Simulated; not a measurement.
Input of the run:

```
crystal:
  lattice:
    - [-1.9855, 1.9855, 4.3645]
    - [1.9855, -1.9855, 4.3645]
    - [1.9855, 1.9855, -4.3645]
  atoms:
    - { symbol: Zr, position: [0.0, 0.0, 0.0] }
    - { symbol: Ga, position: [0.5, 0.5, 0.0] }
    - { symbol: Ga, position: [0.75, 0.25, 0.5] }
    - { symbol: Ga, position: [0.25, 0.75, 0.5] }
kpoints:
  mp_grid: { grid: [10, 10, 13] }
  band_path:
    path:
      - [0.0, 0.0, 0.0]
      - [0.0, 0.0, 0.5]
      - [0.25, 0.25, 0.25]
      - [0.0, 0.5, 0.0]
      - [0.0, 0.0, 0.0]
      - [0.5, 0.5, -0.5]
      - [0.3017381381, 0.6982618619, -0.3017381381]
      - [-0.3017381381, 0.3017381381, 0.3017381381]
      - [0.0, 0.0, 0.0]
    npoints: 8
scf:
  occupations: { method: fermi_dirac, width: 0.03 }
hamiltonian:
  xc: pbe
  pseudopotentials: { kind: all_electron, datasets: crystal }
output:
  forces: true
  stress: true
  eigenvalues: true
  efg: { contact_densities: true }
```

Predict the main features of the band structure. The path is Γ–X–P–N–Γ–M–S–S0–Γ.

A metal: 2 bands cross the Fermi level along this path. Bands cross the Fermi level on Γ–X, P–N, N–Γ, Γ–M, M–S and S0–Γ, and not on X–P and S–S0. At Γ the nearest levels lie 0.52 eV below and 1.66 eV above the Fermi level.

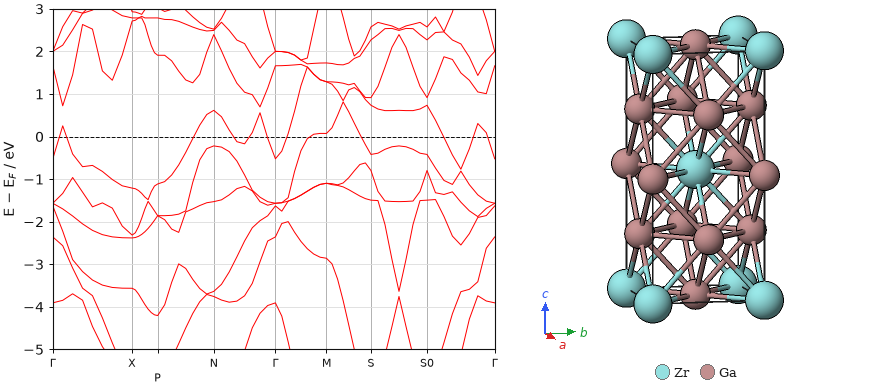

Band structure, beside the structure. Energies are counted from the Fermi level. The path runs straight from each named point to the next.

The picture comes from a calculation with the program.

The run behind this (4 atoms in its input) took 3.2 min of wall time on one thread (processor not recorded). The program was a development build.
